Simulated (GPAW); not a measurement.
Two runs for the O K edge of atom 3 in BaBiO3 (R32). Run A: GPAW, LDA, excited-electron core hole (neutral cell), 10-atom cell with 6.3 Å between holes, 4×4×4 k points, dipole transitions, Gaussian full width 0.9 eV up to 4 eV, rising linearly to 3.5 eV at 25 eV, without spin-orbit coupling. Run B differs in one choice.

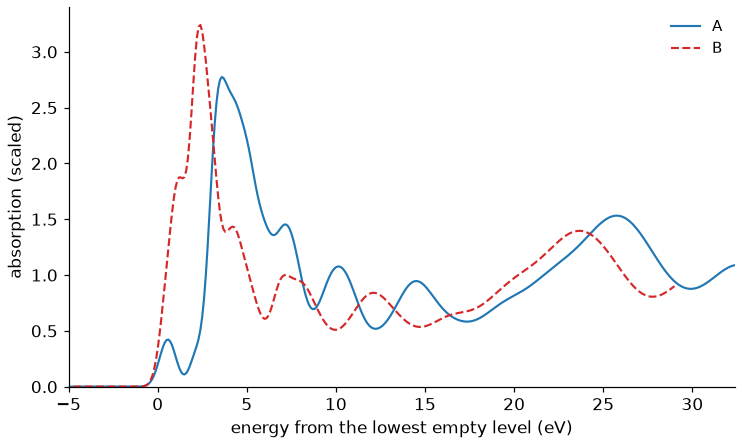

Energy from the lowest empty level; intensity scaled to a mean of 1 over the first 20 eV.

Question: What was changed?
a) the plane-wave cutoff
b) the volume of the cell
c) the broadening
d) the size of the supercell

(d): run B changes the supercell atoms from 10 to 5, and the k mesh follows the cell. Against the first run the r.m.s. difference is 66 %. A shift of -2.0 eV leaves 20 %. The highest intensity below 16 eV goes from 3.6 eV (2.77) to 2.4 eV (3.24). Other settings could leave a like mark; this is the one that was changed.

Measured cost of the runs behind these results (GPAW, LDA, BaBiO3, cutoff 500 eV), all on 4 MPI ranks of Intel Xeon Platinum 8488C (Sapphire Rapids), shared host:

| run | atoms | k-mesh | spectrum's k-mesh | empty bands | core hole | wall time |
| --- | --- | --- | --- | --- | --- | --- |
| SCF | 5 | 6×6×6 | – | – | – | 23 s |
| core-level spectrum | 10 | 3×3×3 | 4×4×4 | 107 | XCH | 1.8 min |
| core-level spectrum (altered settings) | 5 | 4×4×4 | 5×5×5 | 55 | XCH | 30 s |

[Hosts, paths, dates, database ids (printed as entryN), source tags and the programs' standing remarks are cut or masked in the printed files.]

[Lists of maxima count a maximum above −3 eV only where it reaches 4 % of the highest in the window and stands out from its surroundings by 2 % of it (1.5 % where it reaches 55 %); shoulders and weaker maxima are passed over, and of the rest the first, up to two pre-edge ones and the few strongest are named.]
